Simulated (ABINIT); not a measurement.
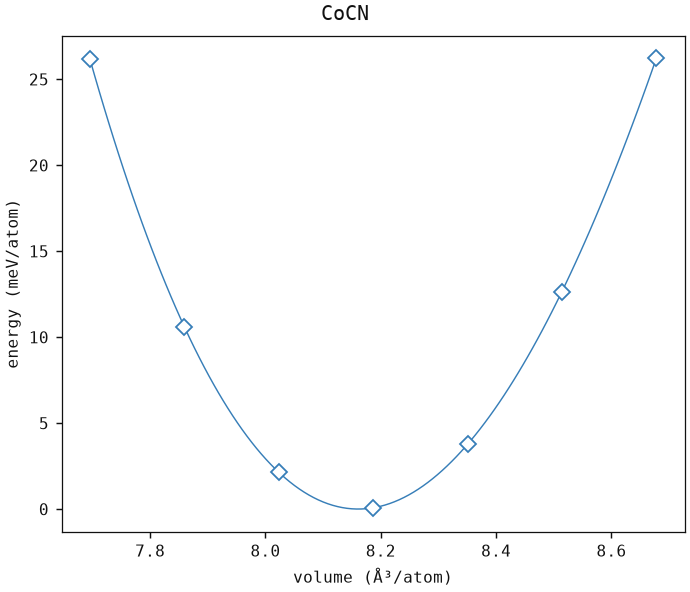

The picture above shows the energy against volume for CoCN, space group R3m (No. 160).

The given structure:
```cif
data_structure
_symmetry_space_group_name_H-M 'P 1'
_symmetry_Int_Tables_number 1
_cell_length_a 3.9537
_cell_length_b 3.9537
_cell_length_c 3.9537
_cell_angle_alpha 41.538
_cell_angle_beta 41.538
_cell_angle_gamma 41.538
_cell_volume 24.56
loop_
_atom_site_label
_atom_site_type_symbol
_atom_site_fract_x
_atom_site_fract_y
_atom_site_fract_z
_atom_site_occupancy
Co1 Co 0.00250 0.00250 0.00250 1
N1 N 0.56183 0.56183 0.56183 1
C1 C 0.44488 0.44488 0.44488 1
```

Method: plane-wave DFT, collinear spins; energies at scaled volumes of the given cell, shape and fractions fixed, counted from the fit's minimum, third-order Birch-Murnaghan fit (ABINIT 10.8.3). Level: PBE, collinear spin.

k mesh 11×11×11; occupations Fermi–Dirac; smearing width 0.05 eV; potentials JTH PAW PBE v2.0; wave cutoff 707.5 eV; program settings ecut fine grid 1306.15 eV.

This calculation gives: equilibrium volume 8.16 Å³/atom and bulk modulus 286 GPa.

Now the level changes from PBE to PBEsol. What happens?

The equilibrium volume falls from 8.16 to 7.92 Å³/atom (−2.9 %) and the bulk modulus rises from 286 to 312 GPa (+9.1 %).

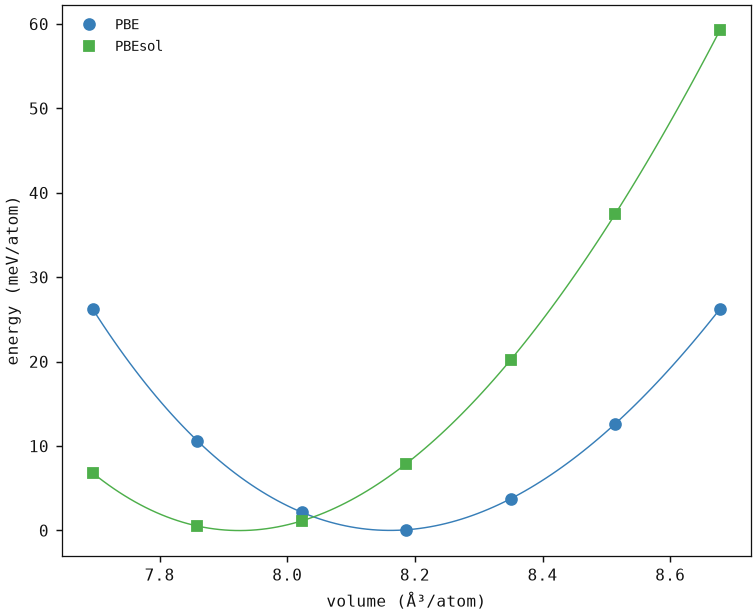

The two results together.

For both, limits of the calculation: pressures at fixed basis lie under the slope of the energies; shape and atomic fractions are frozen while scaling, which makes layered, chain and framework solids too stiff.

V0 and the bulk modulus come from third-order Birch–Murnaghan fits.

Wall times with 3 atoms in the input: PBE equation of state, 13 min; PBEsol equation of state, 14 min. They ran on 4 MPI ranks of Arm Neoverse V2. Launch command: `mpirun --bind-to none -np 4 abinit run.abi > log 2>&1`. Each time covers all that its run computed. The hosts were shared with other jobs, which can slow a run.
